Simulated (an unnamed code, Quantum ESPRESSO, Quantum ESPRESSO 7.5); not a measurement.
**Fe(100) under a row of overlayers**

Which overlayers raise and which lower the work function of Fe(100), and does electronegativity predict it?

Method: plane-wave DFT, PBE, GBRV ultrasoft pseudopotentials (geometry by the unnamed code with PAW datasets; geometry under PBE), in Quantum ESPRESSO 7.5.

**What experiment says.**

For Fe (clean (100) face), “Anisotropic work function of elemental crystals” (2019, arxiv:1902.07811) quotes earlier work: work function (clean (100) face) 4.75 eV.

Report form: the programs' logs are mostly left out.

### Step 1. Set-up

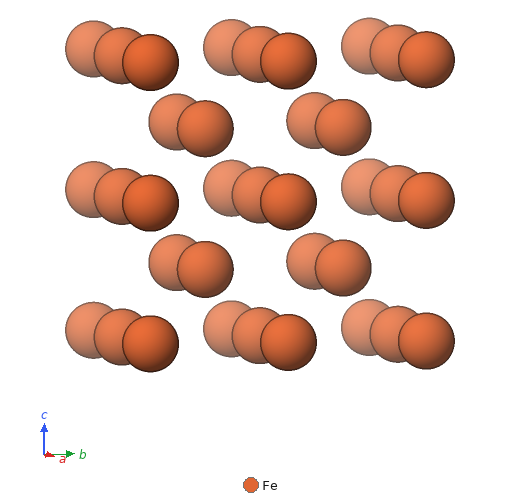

The starting structure, seen from the side, with the c axis up (iron orange). 2×2×1 cells are drawn. Some periodic images of atoms are drawn too.

The cell holds 5 atoms: 5 Fe. Its edges and angles: a = 2.870 Å, b = 2.870 Å, c = 21.740 Å, α = 90.0°, β = 90.0°, γ = 90.0°. It derives from Fe. Vacuum lies along c.

This is the clean slab. Each overlayer is one atom a surface cell, set on the hollow site and held there by symmetry.

### Step 2. Relaxation with the unnamed code, clean face

The geometry comes first, from a plane-wave PAW code, so that the later runs on this slab share one structure.

The input, input.yaml:

```yaml
crystal:
  lattice:
    - [2.87, 0.0, 0.0]
    - [0.0, 2.87, 0.0]
    - [0.0, 0.0, 21.74]
  atoms:
    - { symbol: Fe, position: [0.0, 0.0, 0.3679852806], spin: 2.5 }
    - { symbol: Fe, position: [0.5, 0.5, 0.4339926403], spin: 2.5 }
    - { symbol: Fe, position: [0.0, 0.0, 0.5], spin: 2.5 }
    - { symbol: Fe, position: [0.5, 0.5, 0.5660073597], spin: 2.5 }
    - { symbol: Fe, position: [0.0, 0.0, 0.6320147194], spin: 2.5 }
magnetization:
  spin_polarized: true
kpoints:
  mp_grid: { grid: [8, 8, 1] }
hamiltonian:
  xc: pbe
scf:
  occupations: { method: fermi_dirac, width: 0.1 }
  convergence: { dr2_threshold: 1.0e-08 }
efield:
  axis: 3
  dipole_correction: true
  ramp_position: 0.97
  ramp_width: 0.04
relax:
  f_tol: 0.01
  constraints: [{ sites: [0, 1, 2] }]
output:
  write_potential: true
  write_density: true
  volumetric_format: npy
```

Started as:

```sh
$ dft run input.yaml --threads 4 --pin off --max-ram 8192MiB --backend cpu --events-out ev --progress --plain --runs-dir out
```

Run time: 42 s. Hardware: 4 threads of Arm Neoverse V1, shared host; peak memory 0.62 GiB.

Step by step:

```tsv
step	energy less that of the first step (eV)	largest force component (eV/Å)
1	0.0000	0.4445
2	-0.0140	0.2414
3	-0.0194	0.0140
4	-0.0194	0.0001
```

Forces are held to the 8 operations that the run works with; a distortion that breaks them can't arise in this run.

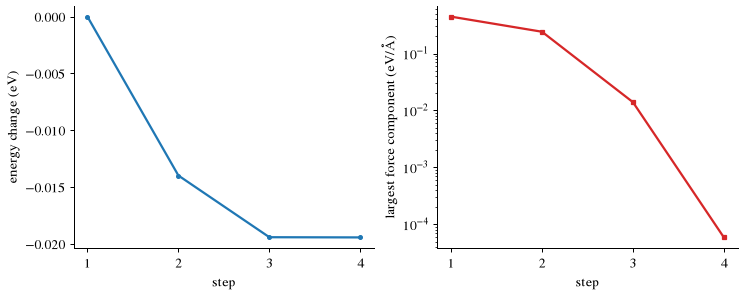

Energy and largest force along the relaxation.

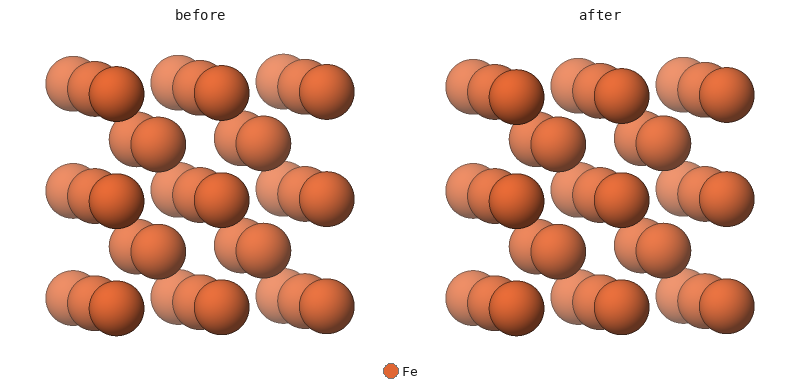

Before and after, at one scale.

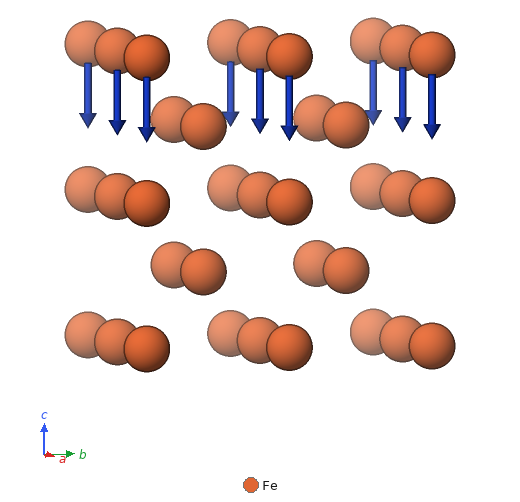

Displacements in the relaxation, exaggerated; the longest in the cell stands for 0.08 Å. 2×2×1 cells are drawn. Some periodic images of atoms are drawn too.

The atoms that moved most (Å):

```tsv
atom	dx	dy	dz	length
Fe5	0.000	0.000	-0.082	0.082
```

Final coordinates:

```cif
data_structure
_symmetry_space_group_name_H-M 'P 1'
_symmetry_Int_Tables_number 1
_cell_length_a 2.8700
_cell_length_b 2.8700
_cell_length_c 21.7400
_cell_angle_alpha 90.000
_cell_angle_beta 90.000
_cell_angle_gamma 90.000
_cell_volume 179.07
loop_
_atom_site_label
_atom_site_type_symbol
_atom_site_fract_x
_atom_site_fract_y
_atom_site_fract_z
_atom_site_occupancy
Fe1 Fe 0.00000 0.00000 0.36799 1
Fe2 Fe 0.50000 0.50000 0.43399 1
Fe3 Fe 0.00000 0.00000 0.50000 1
Fe4 Fe 0.50000 0.50000 0.56616 1
Fe5 Fe 0.00000 0.00000 0.62825 1
```

The relaxation lowers the energy by 4 meV an atom. Held were the atoms numbered 1, 2 and 3; the forces quoted are those on the free ones.

Numbers from this step:

| Item | Value |
| --- | --- |
| free energy | -22399.9002 eV |
| energy at zero smearing | -22399.8096 eV |
| smearing term TS | 0.1813 eV |
| Fermi energy | 3.434 eV |
| magnetization | 13.26 μB |
| absolute magnetization | 13.83 μB |
| site moments | 2.972, 2.395, 2.523, 2.316, 2.923 μB |
| symmetry operations | 8 |
| work function of the upper face | 3.870 eV |
| work function of the lower face | 3.849 eV |
| dipole along the normal | -9.47e-4 e·Å |

### Step 3. Ground state, clean face

Open boundaries by another road: assume_isolated = 'esm' with bc1, the slab centred on z = 0.

Level of this step: plane-wave DFT, PBE, GBRV ultrasoft pseudopotentials (Quantum ESPRESSO 7.5).

The input, clean.esm.in:

```
&control
  prefix = 'clean.esm'
  outdir = './out'
  pseudo_dir = './pseudo'
  calculation = 'scf'
  tprnfor = .true.
/
&system
  ibrav = 0
  nat = 5
  ntyp = 1
  ecutwfc = 40
  ecutrho = 200
  occupations = 'smearing'
  smearing = 'mv'
  degauss = 0.02
  assume_isolated = 'esm'
  esm_bc = 'bc1'
  nspin = 2
  starting_magnetization(1) = 0.42
/
&electrons
  conv_thr = 1e-07
  mixing_beta = 0.4
  electron_maxstep = 120
  mixing_mode = 'local-TF'
/
ATOMIC_SPECIES
  Fe  55.8450  fe_pbe_v1.5.uspp.F.UPF
CELL_PARAMETERS angstrom
  2.87000000000000 0.00000000000000 0.00000000000000
  0.00000000000000 2.87000000000000 0.00000000000000
  0.00000000000000 0.00000000000000 21.74000000000000
ATOMIC_POSITIONS crystal
  Fe  0.000000000000 0.000000000000 -0.130132880717
  Fe  0.500000000000 0.500000000000 -0.064125521017
  Fe  0.000000000000 0.000000000000 0.001881838683
  Fe  0.500000000000 0.500000000000 0.068037321700
  Fe  -0.000000000000 0.000000000000 0.130132880717
K_POINTS automatic
  8 8 1 0 0 0
```

Started as:

```sh
$ OMP_NUM_THREADS=1 mpirun -n 4 pw.x -nk 4 -in clean.esm.in > clean.esm.out
```

This step gave:

```
free energy                                                    : -17028.1929 eV
Fermi energy                                                   : -3.866 eV
magnetization                                                  : 13.61 μB
absolute magnetization                                         : 14.23 μB
site moments                                                   : 3.000, 2.478, 2.619, 2.42, 2.974 μB
vacuum line at the lower end of the cell, over the Fermi level : 3.867 eV
vacuum line at the upper end of the cell, over the Fermi level : 3.865 eV
```

The potential energy, planar mean oscillates, so the rows of the table below give means over windows of 1.47 Å about each position, cut where the curve ends. Its maxima inside the range that stand out by 2 % of the span (Å: eV): -2.1: -5.69, -0.7: -5.50, 0.8: -5.52, 2.1: -7.01. Its minima: -2.8: -16.9, -1.4: -16.8, 0.0: -16.7, 1.5: -17.0, 2.8: -17.0.

Electrostatic potential energy of an electron; zero at the Fermi level. The potential energy, planar mean by z; means over each step:

```tsv
z (Å)	potential energy, planar mean (eV)
-10.13	3.87
-8.66	3.87
-7.19	3.86
-5.72	3.81
-4.25	2.15
-2.78	-10.7
-1.31	-11.1
0.16	-11.1
1.63	-11.6
3.10	-9.47
4.57	3.04
6.04	3.84
7.51	3.86
8.98	3.86
10.45	3.86
```

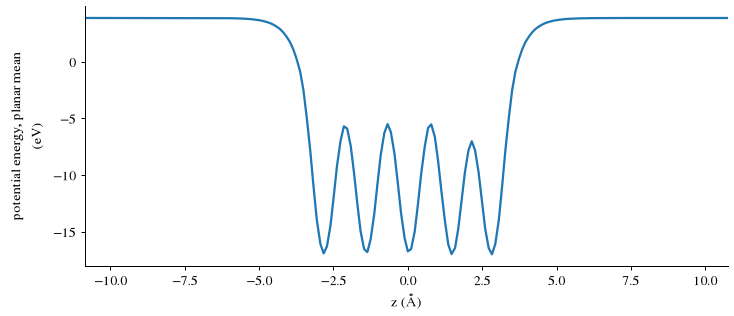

Potential energy, planar mean against z.

The vacuum levels are read from the outermost 0.7 Å of the cell on either side.

The run needed 26 iterations to bring the estimated error under 1e-07 Ry; the largest force on any atom, held or free, is 0.46 eV/Å. The cell keeps a moment of 13.6 μB.

Inside the slab this potential holds the local part of the pseudopotentials, which can be repulsive at the nuclei; only its value in the vacuum has a meaning of its own.

### Step 4. Projections on atomic orbitals, clean face

projwfc.x splits the states by atom and orbital; the spilling says how much the atomic basis misses.

The input, clean.pdos.in:

```
&projwfc
  prefix = 'clean.esm'
  outdir = './out'
  filpdos = 'clean.pdos'
  Emin = -11.866
  Emax = 0.134
  DeltaE = 0.1
  ngauss = 0
  degauss = 0.01
/
```

Started as:

```sh
$ OMP_NUM_THREADS=1 mpirun -n 4 projwfc.x -in clean.pdos.in > clean.pdos.out
```

Read from the output:

| Item | Value |
| --- | --- |
| spilling of the projection | 0.0047 |

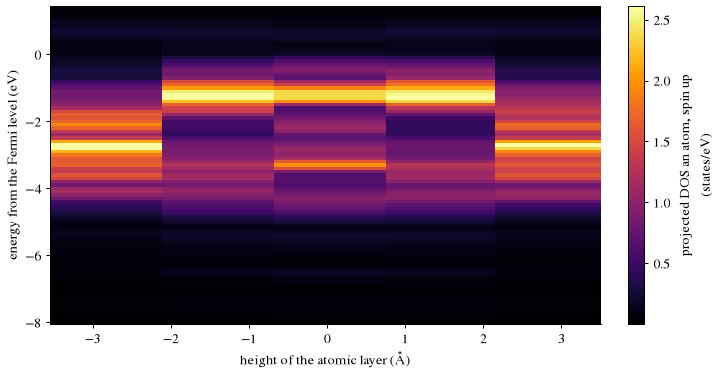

Projected DOS an atom, spin up over height of the atomic layer and energy from the Fermi level. Columns are the atomic layers from the bottom up.

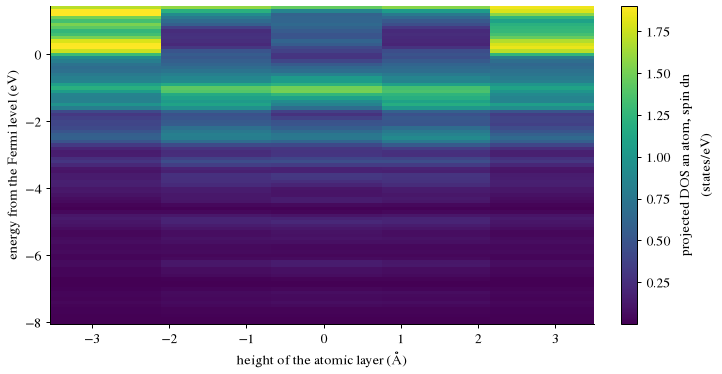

Projected DOS an atom, spin dn over height of the atomic layer and energy from the Fermi level. Columns are the atomic layers from the bottom up.

The atomic orbitals miss 0.5 % of the occupied states; for empty states the projections can miss much more.

### Step 5. Relaxation with the unnamed code, O overlayer

Level of this step: plane-wave DFT, PBE, unnamed-code PAW (unnamed code).

System of this step: Fe(100), 5 layers, one monolayer of O on hollow sites. The cell holds 6 atoms: 5 Fe and 1 O. Cell: a = 2.870 Å, b = 2.870 Å, c = 24.740 Å, α = 90.0°, β = 90.0°, γ = 90.0°. It derives from Fe. Vacuum lies along c.

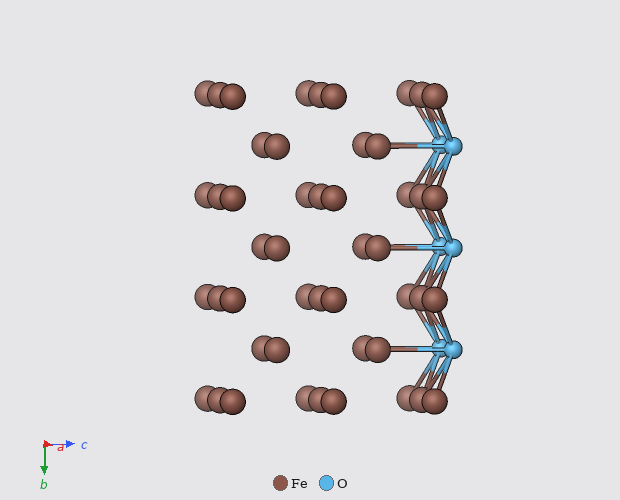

The cell of this step (iron brown, oxygen blue). 2×3×1 cells are drawn. Some periodic images of atoms are drawn too.

input.yaml, the sections that differ from step 2:

```yaml
crystal:
  lattice:
    - [2.87, 0.0, 0.0]
    - [0.0, 2.87, 0.0]
    - [0.0, 0.0, 24.74]
  atoms:
    - { symbol: Fe, position: [0.0, 0.0, 0.3354890865], spin: 2.5 }
    - { symbol: Fe, position: [0.5, 0.5, 0.3934923201], spin: 2.5 }
    - { symbol: Fe, position: [0.0, 0.0, 0.4514955538], spin: 2.5 }
    - { symbol: Fe, position: [0.5, 0.5, 0.5094987874], spin: 2.5 }
    - { symbol: Fe, position: [0.0, 0.0, 0.567502021], spin: 2.5 }
    - { symbol: O, position: [0.5, 0.5, 0.5960835401] }
# magnetization, kpoints, hamiltonian, scf, efield, relax, output: as in step 2
```

Started as:

```sh
$ dft run input.yaml --threads 4 --pin off --max-ram 8192MiB --backend cpu --events-out ev --progress --plain --runs-dir out
```

Run time: 61 s. Hardware: 4 threads; peak memory 0.71 GiB.

Step by step:

```tsv
step	energy less that of the first step (eV)	largest force component (eV/Å)
1	0.0000	1.9105
2	-0.1625	0.9980
3	-0.2361	0.1289
4	-0.2373	0.0232
5	-0.2373	0.0016
```

The atoms that moved most (Å):

```tsv
atom	dx	dy	dz	length
O6	0.000	0.000	-0.144	0.144
Fe5	0.000	0.000	0.136	0.136
Fe4	0.000	0.000	-0.036	0.036
```

The relaxed structure:

```cif
data_structure
_symmetry_space_group_name_H-M 'P 1'
_symmetry_Int_Tables_number 1
_cell_length_a 2.8700
_cell_length_b 2.8700
_cell_length_c 24.7400
_cell_angle_alpha 90.000
_cell_angle_beta 90.000
_cell_angle_gamma 90.000
_cell_volume 203.78
loop_
_atom_site_label
_atom_site_type_symbol
_atom_site_fract_x
_atom_site_fract_y
_atom_site_fract_z
_atom_site_occupancy
Fe1 Fe 0.00000 0.00000 0.33549 1
Fe2 Fe 0.50000 0.50000 0.39349 1
Fe3 Fe 0.00000 0.00000 0.45150 1
Fe4 Fe 0.50000 0.50000 0.50804 1
Fe5 Fe 0.00000 0.00000 0.57301 1
O6 O 0.50000 0.50000 0.59027 1
```

The relaxation lowers the energy by 40 meV an atom. Held were the atoms numbered 1, 2 and 3; the forces quoted are those on the free ones.

This step gave:

```
free energy                     : -22967.7644 eV
energy at zero smearing         : -22967.6820 eV
smearing term TS                : 0.1648 eV
Fermi energy                    : 2.828 eV
magnetization                   : 13.95 μB
absolute magnetization          : 14.53 μB
site moments                    : 2.964, 2.412, 2.524, 2.462, 3.050, 0.2196 μB
work function of the upper face : 4.352 eV
work function of the lower face : 3.842 eV
dipole along the normal         : -0.02321 e·Å
```

### Step 6. Ground state, O overlayer

Level of this step: plane-wave DFT, PBE, GBRV ultrasoft pseudopotentials (Quantum ESPRESSO 7.5).

The input, O.esm.in:

```
&control
  prefix = 'O.esm'
  outdir = './out'
  pseudo_dir = './pseudo'
  calculation = 'scf'
  tprnfor = .true.
/
&system
  ibrav = 0
  nat = 6
  ntyp = 2
  ecutwfc = 40
  ecutrho = 200
  occupations = 'smearing'
  smearing = 'mv'
  degauss = 0.02
  assume_isolated = 'esm'
  esm_bc = 'bc1'
  nspin = 2
  starting_magnetization(1) = 0.42
/
&electrons
  conv_thr = 1e-07
  mixing_beta = 0.4
  electron_maxstep = 120
  mixing_mode = 'local-TF'
/
ATOMIC_SPECIES
  Fe  55.8450  fe_pbe_v1.5.uspp.F.UPF
  O   15.9990  o_pbe_v1.2.uspp.F.UPF
CELL_PARAMETERS angstrom
  2.87000000000000 0.00000000000000 0.00000000000000
  0.00000000000000 2.87000000000000 0.00000000000000
  0.00000000000000 0.00000000000000 24.74000000000000
ATOMIC_POSITIONS crystal
  Fe  0.000000000000 0.000000000000 -0.127391720934
  Fe  0.500000000000 0.500000000000 -0.069388487334
  Fe  0.000000000000 0.000000000000 -0.011385253634
  Fe  0.500000000000 0.500000000000 0.045160542455
  Fe  0.000000000000 0.000000000000 0.110127967126
  O   0.500000000000 0.500000000000 0.127391720934
K_POINTS automatic
  8 8 1 0 0 0
```

Started as:

```sh
$ OMP_NUM_THREADS=1 mpirun -n 4 pw.x -nk 4 -in O.esm.in > O.esm.out
```

Numbers from this step:

| Quantity | Value |
| --- | --- |
| free energy | -17468.5943 eV |
| Fermi energy | -4.118 eV |
| magnetization | 14.36 μB |
| absolute magnetization | 14.99 μB |
| site moments | 2.832, 2.407, 2.523, 2.559, 3.095, 0.2396 μB |
| vacuum line at the lower end of the cell, over the Fermi level | 3.849 eV |
| vacuum line at the upper end of the cell, over the Fermi level | 4.387 eV |

The potential energy, planar mean oscillates, so the rows of the table below give means over windows of 1.49 Å about each position, cut where the curve ends. Its maxima inside the range that stand out by 2 % of the span (Å: eV): -2.4: -5.67, -1.0: -5.57, 0.5: -6.24, 1.9: -4.21. Its minima: -3.1: -16.8, -1.7: -16.9, -0.2: -16.7, 1.1: -16.8, 2.9: -22.8.

Electrostatic potential energy of an electron; zero at the Fermi level. The potential energy, planar mean by z; means over each step:

```tsv
z (Å)	potential energy, planar mean (eV)
-11.62	3.85
-10.13	3.85
-8.64	3.85
-7.15	3.84
-5.66	3.71
-4.17	-0.850
-2.68	-11.4
-1.19	-11.3
0.30	-11.8
1.79	-10.1
3.28	-11.7
4.77	4.05
6.26	4.38
7.75	4.39
9.24	4.39
10.73	4.39
12.22	4.39
```

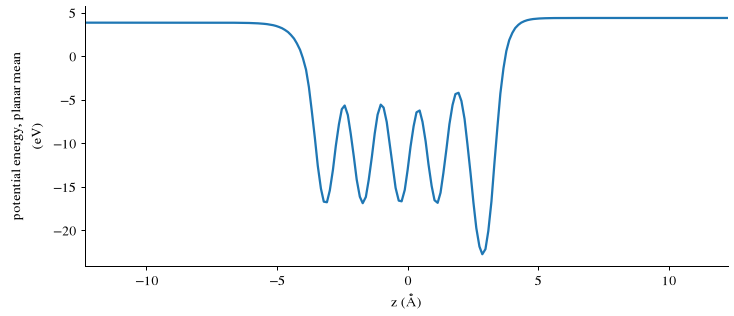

Potential energy, planar mean against z.

The covered face stands at 4.39 eV against 3.86 eV when clean.

Inside the slab this potential holds the local part of the pseudopotentials, which can be repulsive at the nuclei; only its value in the vacuum has a meaning of its own.

### Step 7. Projected density of states, O overlayer

The input, O.pdos.in:

```
&projwfc
  prefix = 'O.esm'
  outdir = './out'
  filpdos = 'O.pdos'
  Emin = -12.118
  Emax = -0.118
  DeltaE = 0.1
  ngauss = 0
  degauss = 0.01
/
```

Started as:

```sh
$ OMP_NUM_THREADS=1 mpirun -n 4 projwfc.x -in O.pdos.in > O.pdos.out
```

Numbers from this step:

| Item | Value |
| --- | --- |
| spilling of the projection | 0.0044 |

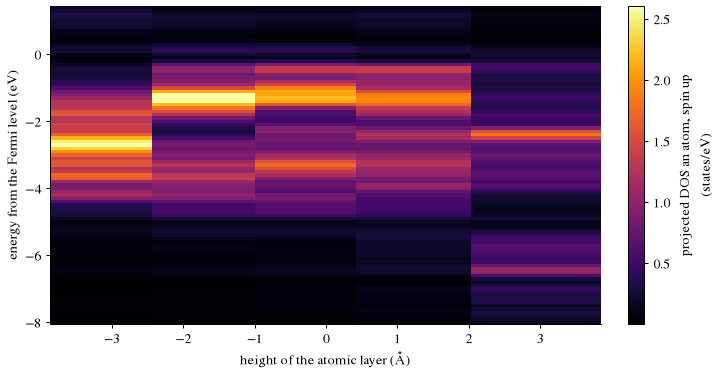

Projected DOS an atom, spin up over height of the atomic layer and energy from the Fermi level. Columns are the atomic layers from the bottom up.

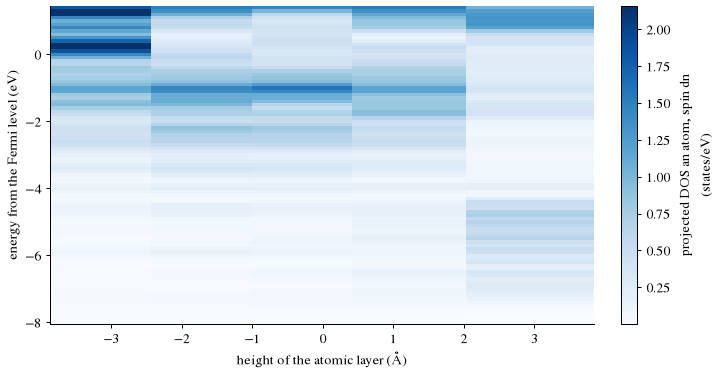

Projected DOS an atom, spin dn over height of the atomic layer and energy from the Fermi level. Columns are the atomic layers from the bottom up.

The atomic orbitals miss 0.4 % of the occupied states; for empty states the projections can miss much more.

### Step 8. Geometry from the unnamed code, S overlayer

Level of this step: plane-wave DFT, PBE, unnamed-code PAW (unnamed code).

System of this step: Fe(100), 5 layers, one monolayer of S on hollow sites. The cell holds 6 atoms: 5 Fe and 1 S. Cell: a = 2.870 Å, b = 2.870 Å, c = 24.740 Å, α = 90.0°, β = 90.0°, γ = 90.0°. It derives from Fe. Vacuum lies along c.

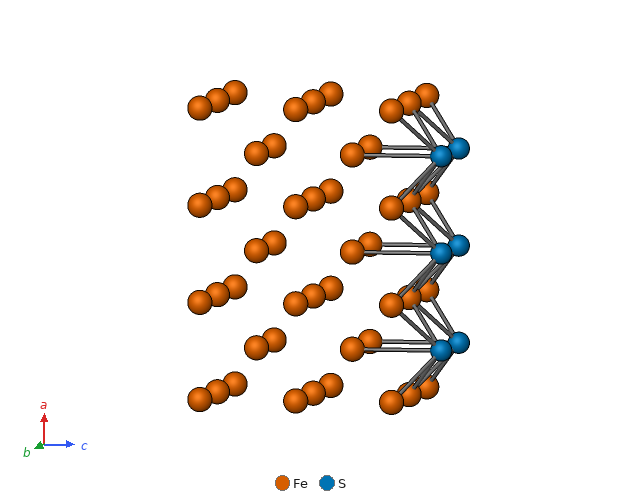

The cell of this step (iron orange, sulfur blue). 3×2×1 cells are drawn. Some periodic images of atoms are drawn too.

input.yaml is the input of step 5 with these lines changed:

```diff
@@ -11,3 +11,3 @@
     - { symbol: Fe, position: [0.0, 0.0, 0.567502021], spin: 2.5 }
-    - { symbol: O, position: [0.5, 0.5, 0.5960835401] }
+    - { symbol: S, position: [0.5, 0.5, 0.6169810802] }
 magnetization:
```

Started as:

```sh
$ dft run input.yaml --threads 4 --pin off --max-ram 8192MiB --backend cpu --events-out ev --progress --plain --runs-dir out
```

It took 67 s on 4 threads; peak memory 0.72 GiB; 4.3 min of CPU time.

Step by step:

```tsv
step	energy less that of the first step (eV)	largest force component (eV/Å)
1	0.0000	1.3438
2	-0.0848	0.9495
3	-0.1339	0.3813
4	-0.1411	0.1356
5	-0.1421	0.0018
```

Forces are held to the 8 operations that the run works with; a distortion that breaks them can't arise in this run.

The atoms that moved most (Å):

```tsv
atom	dx	dy	dz	length
S6	0.000	0.000	-0.160	0.160
Fe4	0.000	0.000	-0.042	0.042
Fe5	0.000	0.000	0.039	0.039
```

Final coordinates:

```cif
data_structure
_symmetry_space_group_name_H-M 'P 1'
_symmetry_Int_Tables_number 1
_cell_length_a 2.8700
_cell_length_b 2.8700
_cell_length_c 24.7400
_cell_angle_alpha 90.000
_cell_angle_beta 90.000
_cell_angle_gamma 90.000
_cell_volume 203.78
loop_
_atom_site_label
_atom_site_type_symbol
_atom_site_fract_x
_atom_site_fract_y
_atom_site_fract_z
_atom_site_occupancy
Fe1 Fe 0.00000 0.00000 0.33549 1
Fe2 Fe 0.50000 0.50000 0.39349 1
Fe3 Fe 0.00000 0.00000 0.45150 1
Fe4 Fe 0.50000 0.50000 0.50781 1
Fe5 Fe 0.00000 0.00000 0.56908 1
S6 S 0.50000 0.50000 0.61051 1
```

The relaxation lowers the energy by 24 meV an atom. Held were the atoms numbered 1, 2 and 3; the forces quoted are those on the free ones.

Read from the output:

| Property | Result |
| --- | --- |
| free energy | -23303.6472 eV |
| energy at zero smearing | -23303.5552 eV |
| smearing term TS | 0.1840 eV |
| Fermi energy | 3.315 eV |
| magnetization | 11.88 μB |
| absolute magnetization | 12.53 μB |
| site moments | 2.966, 2.450, 2.476, 2.512, 1.498, -0.03501 μB |
| work function of the upper face | 4.643 eV |
| work function of the lower face | 3.878 eV |
| dipole along the normal | -0.03479 e·Å |

(Part 1 of 2 ends here.)

[Logs are printed without paths, hosts, clocks, repeated set-up lines and the standing remarks that a program may print on its own settings, such as how far it seeks lower states.]

[Hosts, paths, dates, database ids (printed as entryN), source tags and the programs' standing remarks are cut or masked in the printed files.]

[Maps of the electrostatic potential energy from the unnamed code leave out the sawtooth potential of an applied field or a dipole correction, so their vacuum need not be flat; planar profiles and work functions include it.]
